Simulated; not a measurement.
## Single-point calculation of ScAl$_{3}$

ScAl$_{3}$ (4 atoms in the cell), computed with DFT PBE, scalar-relativistic, plane waves, PAW, no spin polarisation.

The structure derives from a Materials Project entry. It belongs to a series of runs on one base structure; here: input drawn at random. Figures and captions count atoms from 1; the log counts them from 0 in places.

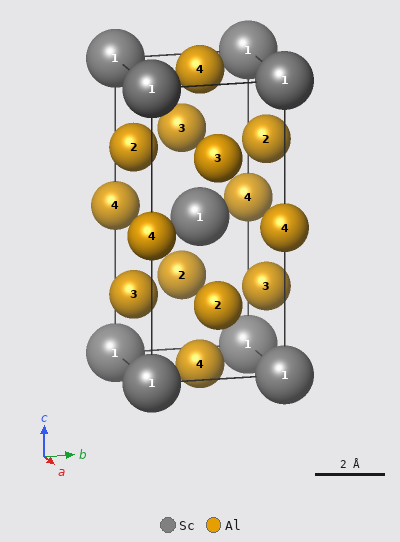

**Figure 1.** The structure as given in the input (spheres-only view of the cell 2 times as large as that of the calculation, set on its symmetry axes, seen slightly off an axis; atoms are numbered from 1 in the order of the input).

The input
```yaml
crystal:
  lattice:
    - [-2.012795, 2.012795, 4.423196]
    - [2.012795, -2.012795, 4.423196]
    - [2.012795, 2.012795, -4.423196]
  atoms:
    - { symbol: Sc, position: [0.0, 0.0, 0.0] }
    - { symbol: Al, position: [0.75, 0.25, 0.5] }
    - { symbol: Al, position: [0.25, 0.75, 0.5] }
    - { symbol: Al, position: [0.5, 0.5, 0.0] }
basis: {}
kpoints:
  mp_grid: { grid: [6, 6, 6] }
hamiltonian:
  xc: pbe
scf:
  occupations: { method: gaussian, width: 0.1 }
output:
  forces: true
  stress: true
  eigenvalues: true
```

Launch command:
```bash
dft run input.yaml --threads 1 --pin off --max-ram 1331MiB --backend cpu --events-out ev --progress --plain --runs-dir out
```

The program's output
```
Engine: dft, x86_64-unknown-linux-gnu
Pseudopotentials: kind: paw
Pseudopotential: Sc, paw, valence charge 11, recommended cutoff 420 eV (normal), Sc.paw
Pseudopotential: Al, paw, valence charge 3, recommended cutoff 420 eV (normal), Al.paw
Functional definition: PBE
  parameter kappa = 0.804
  parameter beta = 0.06672455060314922
  exchange = pbe_x(kappa = kappa, mu = beta*pi^2/3)
  correlation = pbe_c(beta = beta)
Crystal: 4 atoms, lattice volume = 71.680 Å³
Basis set: ecut = 420 eV, 1387 PW (Γ), exchange–correlation on 72×72×72 points (8 copies of the dense FFT grid, shifted against one another)
Bands: 14, of which v1, the nominal top of the filled ones, is band 10 counted from 1 (9 counted from 0)
Symmetry: 16 space group operations
Space group: I4/mmm (ITA 139), of the structure as read, at distance tolerance 4.2e-5 Å
k-points: 30 of 216
Non-local potential: Sc, projectors of the file, l = 0: 3, l = 1: 2, l = 2: 3, l = 3: 1
Non-local potential: Al, projectors of the file, l = 0: 2, l = 1: 2, l = 2: 1
PAW form: soft (Blöchl's): semilocal exchange-correlation on the pseudo side does not see the compensation charge
PAW one-centre angular grid: Sc, 590 points (default); XC on 64 Gauss nodes
PAW one-centre angular grid: Al, 110 points (default); XC on 64 Gauss nodes
Initial density: superposition of atomic densities (neutral atoms: chi_scale 0, normalization atom), corrected by the library's trained network
Initial wavefunctions: pseudopotential atomic-orbital guess
Functional: x = pbe(κ = 0.804, μ = 0.2195149727645171), c = pbe(β = 0.06672455060314922)
SCF iter   1: F=—  HF=-3749.795227 eV  |F-HF|=—  |Δ(HF+E_count)|=         —  Δρ=3.34e-3  dr2=1.65e-2  ethr=1.77e-3  ⟨swp⟩=5.5  Hψ=2497  notcnv=0
preconditioner: auto → Kerker (q_TF=auto, 2.205 Å⁻¹)  [metal: Δε(μ)=0.053 eV  Ē_g=5.310 eV  σ=0.100 eV  W_gap=0.28  n_scr=10 (ndim 8)  ℏωp=15.2 eV  f_vac=0.000  D(μ)=1.76/eV (n_scr^D=10)]
SCF iter   2: F=—  HF=-3749.791512 eV  |F-HF|=—  |Δ(HF+E_count)|=   3.72e-3  Δρ=1.37e-3  dr2=2.37e-3  ethr=8.23e-5  ⟨swp⟩=1.6  Hψ=683  notcnv=0
SCF iter   3: F=—  HF=-3749.790999 eV  |F-HF|=—  |Δ(HF+E_count)|=   5.13e-4  Δρ=6.05e-4  dr2=4.57e-4  ethr=1.19e-5  ⟨swp⟩=2.0  Hψ=479  notcnv=0
SCF iter   4: F=—  HF=-3749.790886 eV  |F-HF|=—  |Δ(HF+E_count)|=   1.13e-4  Δρ=8.10e-5  dr2=7.61e-6  ethr=2.28e-6  ⟨swp⟩=2.2  Hψ=546  notcnv=0
SCF iter   5: F=—  HF=-3749.790901 eV  |F-HF|=—  |Δ(HF+E_count)|=   1.57e-5  Δρ=2.01e-5  dr2=2.70e-7  ethr=3.81e-8  ⟨swp⟩=2.1  Hψ=577  notcnv=0
SCF iter   6: F=-3749.790901 eV  HF=-3749.790901 eV  |F-HF|=5.11e-9  |Δ(HF+E_count)|=   2.00e-8  Δρ=2.96e-6  dr2=9.11e-9  ethr=5.00e-10  ⟨swp⟩=5.3  Hψ=1793  notcnv=0
SCF 1 converged in 6 iterations: F = -3749.790901 eV  dr2 = 9.11e-9
  greatest PAW one-centre occupation: 0.998 electrons in one spin orbital (limit 2), on the Sc atom at site 0 (counted from 0), in its partial waves of l = 0
SCF converged after 6 iterations
Free energy (F): -3749.790901 eV
Harris-Foulkes:  -3749.790901 eV  (|F-HF|=5.11e-9)
Internal energy: -3749.781903 eV  (E = F + TS)
E sigma→0 (E₀):  -3749.786402 eV
Entropy (-TS):   -0.008998 eV (-2.250 meV/atom)
Fermi energy:    8.306129 eV
--- Per-component energies (eV) ---
  E_band       = -136.427619
  E_kinetic    = 330.091639
  E_local      = -1022.136900  (includes V_loc(G=0)·N_el)
  E_nonlocal   = 114.419339
  E_hartree    = 392.764898
  E_xc         = -223.911121
  E_vxc        = -216.568408  (∫ρ·V_xc dr)
  E_paw        = -2358.024800  (= ΣΔE_a)
  E_vpaw       = -127.760282  (= ΣTr[D̂ρ^β])
  E_aug_tail   = 0.000004  (compensation charges beyond the density's cutoff)
  E_ewald      = -982.984963
  E_smearing   = -0.008998  (= −TS)
  E_closure    = -0.000000  (closes the sum)
  Σ components = -3749.790901   (vs F -3749.790901, Δ=0.00e0)
--- Forces (eV/Å), atoms counted from 1 ---
  atom   1  Sc     0.00000000    -0.00000000    -0.00000000
  atom   2  Al     0.00000000     0.00000000     0.00000000
  atom   3  Al    -0.00000000    -0.00000000    -0.00000000
  atom   4  Al     0.00000000    -0.00000000    -0.00000000
  max |Σ_I F_I| component: 8.67e-19 eV/Å
--- Stress (GPa, compression-positive) ---
        0.281207      -0.000000       0.000000
       -0.000000       0.281207      -0.000000
        0.000000      -0.000000      -1.860782
  P = ⅓ Tr σ = -0.4328 GPa (-4.328 kbar)
--- Band table (eV; the first three rows and the last of 30) ---
  k-point 0: bands = ["-40.5460", "-19.2423", "-19.2157", "-19.2157", "-1.0309", "5.8053", "6.1156", "7.3586", "7.3586", "7.4784", "9.7821", "9.9346", "9.9346", "10.0752"]
  k-point 1: bands = ["-40.5452", "-19.2411", "-19.2241", "-19.2229", "-0.5090", "5.7806", "5.9362", "6.1669", "6.8456", "7.3431", "7.8236", "10.8227", "10.8432", "10.8678"]
  k-point 2: bands = ["-40.5438", "-19.2391", "-19.2388", "-19.2372", "0.9734", "4.5708", "5.2024", "5.2926", "6.1669", "7.1506", "7.5943", "9.7319", "11.1431", "11.3695"]
  k-point 29: bands = ["-40.5459", "-19.2473", "-19.2162", "-19.2162", "0.4871", "1.3615", "6.6004", "7.3901", "7.3901", "8.5750", "9.8292", "9.8292", "10.2497", "11.8952"]
```

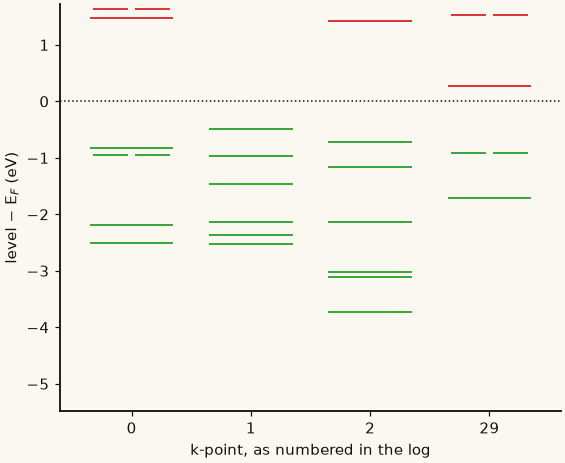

**Figure 2.** Kohn–Sham levels near the Fermi level (dotted) at the few k-points that the log prints; levels within 0.02 eV of each other stand side by side. The system is metallic on the full mesh.

Key numbers

- outcome: converged
- space group (tolerance 0.01 Å): I4/mmm (139)
- electrons treated: 20
- free energy: −3749.7909 eV
- Fermi energy: 8.306 eV
- gap on the k-point mesh: none (metallic)
- pressure: −0.43 GPa
- largest force (length of the vector): under 0.001 eV/Å
- hardware: 1 thread of an x86-64 CPU, shared host
- wall time: 4.3 s
- peak memory: 0.37 GiB
